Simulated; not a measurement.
# Which axis? Three views of NiSb

NiSb (space group P6₃/mmc, No. 194), with a = 3.917 Å and c = 5.069 Å. The picture shows the structure after relaxing cell and atoms with PBEsol.

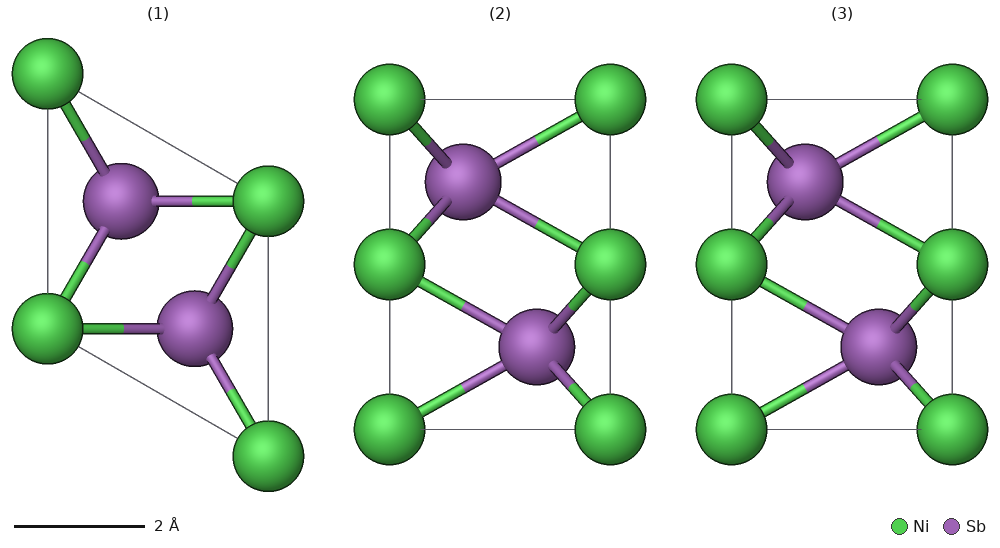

## Questions

1. Which panel looks down c?

## Answers

1. Panel (1). Down c the outline of a hexagonal cell is a rhombus with angles of 60° and 120°, 3.92 Å on a side. The other two show rectangles of 3.39 by 5.07 Å, since a and b make an angle of 120° and so one of them is seen foreshortened.

Atoms that lie behind one another merge in such a view: the 14 balls drawn show at 8 places down a, 8 places down b and 6 places down c.

Cost of the run (cell relaxation, PBEsol, spin-orbit, NiSb, 4 atoms, k-mesh 12×12×8, cutoff 420 eV): 3.4 min of wall time on 4 threads of Intel Xeon Platinum 8488C (Sapphire Rapids), shared host.
